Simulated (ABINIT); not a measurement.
# RbCl (Fm-3m): changed settings of a GW run in ABINIT, part 3 of 3

A base run on RbCl (Fm-3m), then changed inputs.

ABINIT 10.8.3; PBE and many-body steps on it, plane waves. Known limits of the many-body steps: not at the basis limit; no spin-orbit coupling.

So far. Step 3 (Base): The gap on the mesh goes from 5.00 eV to 7.86 eV, a correction of +2.85 eV. Step 5 (Broadening of the poles): Against G0W0 in ABINIT (4×4×4 mesh, 275 bands, screening to 217.7 eV, Godby-Needs plasmon pole), the gap moves by +0.000 eV.

## (10) Exchange cutoff of one hartree

Level of this step: G0W0 on PBE, plane waves, norm-conserving pseudopotentials (ABINIT).

run.abi

```
acell 3*1.0 Angstrom
rprim 
  -0.000000000000 3.289500000000 3.289500000000
  3.289500000000 -0.000000000000 3.289500000000
  3.289500000000 3.289500000000 -0.000000000000
ntypat 2
znucl 37 17
natom 2
typat 1 2
xred 
  0.000000000000 0.000000000000 0.000000000000
  0.500000000000 0.500000000000 0.500000000000
pp_dirpath "pseudos"
pseudos "Rb.upf, Cl.upf"
ecut 25
ngkpt 4 4 4
nshiftk 1
shiftk 0 0 0
kptopt 1
chksymbreak 0
istwfk *1
occopt 1
irdwfk 1
optdriver 4
nband 275
gwcalctyp 0
ecutsigx 1
symsigma 1
nkptgw 1
kptgw 
  0.0000000000 0.0000000000 0.0000000000
bdgw 
  6 12
ecuteps 8
irdscr 1
ppmodel 1
indata_prefix "in"
outdata_prefix "out"
tmpdata_prefix "tmp"
```

The run is started by

```
> OMP_NUM_THREADS=1 mpirun -n 4 abinit run.abi > log
```

Log:

```text
.Version 10.8.3 of ABINIT. v10.8.2 released Aug 2026.

 Symmetries : space group Fm -3 m (#225); Bravais cF (face-center cubic)
[... echo of the input left out ...]
== DATASET  1 ==================================================================
-   mpi_nproc: 4, omp_nthreads: 1 (-1 if OMP is not activated)

--- !DatasetInfo
iteration_state: {dtset: 1, }
dimensions: {natom: 2, nkpt: 8, mband: 275, nsppol: 1, nspinor: 1, nspden: 1, mpw: 2884, }
cutoff_energies: {ecut:  25.0, pawecutdg:  -1.0, }
electrons: {nelect:   1.60000000E+01, charge:   0.00000000E+00, occopt:   1.00000000E+00, tsmear:   1.00000000E-02, }

 SIGMA: Calculation of the GW corrections

 Based on a program developped by R.W. Godby, V. Olevano, G. Onida, and L. Reining.
 Incorporated in ABINIT by V. Olevano, G.-M. Rignanese, and M. Torrent.
.Using double precision arithmetic ; gwpc =  8

[... cell and pseudopotentials left out ...]
--------------------------------------------------------------------------------

 ==== K-mesh for the wavefunctions ====
 Number of points in the irreducible wedge :     8
[... list of points left out ...]
 Together with 48 symmetry operations and time-reversal symmetry
 yields    64 points in the full Brillouin Zone.

 ==== Q-mesh for screening function ====
 Number of points in the irreducible wedge :     8
[... list of points left out ...]
 Together with 48 symmetry operations and time-reversal symmetry
 yields    64 points in the full Brillouin Zone.

 vcoul_init : cutoff-mode = AUXILIARY_FUNCTION
 q-points for optical limit:   1
     1)      0.000010    0.000020    0.000030
 setmesh: FFT mesh size selected  =    24x   24x   24
          total number of points  =        13824

 Number of electrons calculated from density =   16.0000; Expected =   16.0000
[...]
number of q-points in BZ                           64
 number of frequencies for dSigma/dE                 9
 frequency step for dSigma/dE [eV]                0.25
 number of omega for Sigma on real axis              0
 max omega for Sigma on real axis  [eV]           0.00
 zcut for avoiding poles [eV]                     0.10

 EPSILON^-1 parameters (SCR file):
 dimension of the eps^-1 matrix on file            531
 dimension of the eps^-1 matrix used                15
 number of plane-waves for wavefunctions          2837
 number of bands                                   275
 number of q-points in IBZ                           8
 number of frequencies                               2
 number of real frequencies                          1
 number of imag frequencies                          1

 matrix elements of self-energy operator (all in [eV])

 Perturbative Calculation

--- !SelfEnergy_ee
iteration_state: {dtset: 1, }
kpoint     : [   0.000,    0.000,    0.000, ]
spin       : 1
KS_gap     :    5.003
QP_gap     :    5.085
Delta_QP_KS:    0.082
data: !SigmaeeData |
     Band     E0 <VxcDFT>   SigX SigC(E0)      Z dSigC/dE  Sig(E)    E-E0       E
        6  -1.409 -14.024 -14.038   2.242   0.852  -0.173 -12.125   1.899   0.490
        7  -1.409 -14.024 -14.038   2.242   0.852  -0.173 -12.125   1.899   0.490
        8  -1.409 -14.024 -14.038   2.242   0.852  -0.173 -12.125   1.899   0.490
        9   3.594  -6.590  -1.585  -2.757   0.882  -0.134  -4.609   1.982   5.575
       10   6.578  -7.734  -2.015  -2.699   0.879  -0.137  -5.078   2.657   9.235
       11   6.578  -7.734  -2.015  -2.699   0.879  -0.137  -5.078   2.657   9.235
       12   6.578  -7.734  -2.015  -2.699   0.879  -0.137  -5.078   2.657   9.235

== END DATASET(S) ==============================================================
================================================================================

 -outvars: echo values of variables after computation  --------
           etotal      0.0000000000E+00
            nband         275
             nkpt           8
          spgroup         225
 [... the other variables as echoed above ...]

 Calculation completed.
```

Run time: 2.7 s. Hardware: 4 MPI ranks of Arm Neoverse V2, shared host; peak memory 0.22 GiB.

The run ended normally, though the input holds a fault or crude settings.

The fault put into this input: exchange cutoff of one hartree. It printed a gap of 5.08 eV, an artefact of the input.

## (11) Side by side

Times are wall times on 4 MPI ranks of Arm Neoverse V2, shared host, good to a factor of about two. A run's time includes the screening step that it read.

| run | mesh | bands | screening cutoff (eV) | DFT gap (eV) | gap on the mesh (eV) | direct (eV) | ε∞ used | time |
| --- | --- | --- | --- | --- | --- | --- | --- | --- |
| base | 4×4×4 | 275 | 217.7 | 5.003 | 7.857 | 7.857 | 2.19 | 2.1 min |
| scissors in G | 4×4×4 | 275 | 217.7 | 5.003 | 7.897 | 7.897 | 2.19 | 2.1 min |
| broadening of the poles | 4×4×4 | 275 | 217.7 | 5.003 | 7.857 | 7.857 | 2.19 | 2.1 min |
| fewer bands in the self-energy | 4×4×4 | 14 | 217.7 | 5.003 | 7.131 | 7.131 | 2.19 | 89 s |
| exchange cutoff | 4×4×4 | 275 | 217.7 | 5.003 | 7.857 | 7.857 | 2.19 | 2.1 min |
| smaller part of the screening matrix | 4×4×4 | 275 | 108.8 | 5.003 | 7.749 | 7.749 | 2.19 | 91 s |

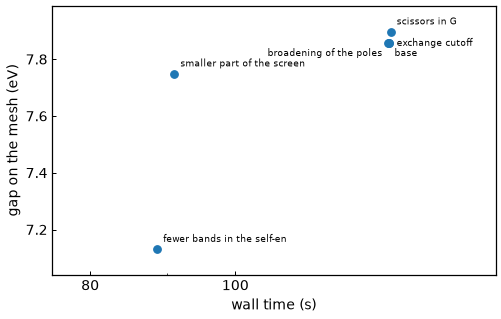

Result against wall time.

## (12) Results

```yaml
base: 7.857 eV
scissors_in_g: 7.897 eV
broadening_of_the_poles: 7.857 eV
fewer_bands_in_the_self_energy: 7.131 eV
exchange_cutoff: 7.857 eV
smaller_part_of_the_screening_matrix: 7.749 eV
known_limits: not at the basis limit; no spin-orbit coupling
```

**Reading.** Scissors in G: +0.040 eV against base (keys changed: mbpt_sciss). Broadening of the poles: no change against base (keys changed: zcut). Fewer bands in the self-energy: −0.726 eV against base (keys changed: nband). Exchange cutoff: no change against base (keys changed: ecutsigx). Smaller part of the screening matrix: −0.108 eV against base (keys changed: ecuteps). Bands and cutoff are finite, so the gap is not at the basis limit. The miss can reach some tenths of an eV and take either sign; the mesh is an error of its own. In the G0W0 runs levels were corrected at 1 k point alone, so a gap called «on the mesh» is the least over those, and an edge elsewhere would be missed. The many-body steps are scalar-relativistic: spin-orbit coupling is not in them.

[Paths, hosts, dates, memory and timing lines, banners, echoed tables and standing remarks are left out of the program output.]

[Logs are printed without paths, hosts, clocks, repeated set-up lines and the standing remarks that a program may print on its own settings, such as how far it seeks lower states.]

[Runs of the session that timed out or met a known fault of the program may be left out.]

[Hosts, paths, dates, database ids (printed as entryN), source tags and the programs' standing remarks are cut or masked in the printed files.]

[G0W0 gaps are taken among the corrected bands and points alone; a level outside them can change the order at an edge.]

[Where the unnamed code stands beside ABINIT at settings called matched, ABINIT's density can come from a denser mesh and the files from another edition; pairs whose starting gaps differed by over 0.03 eV were left out, so agreement reads better than it is.]
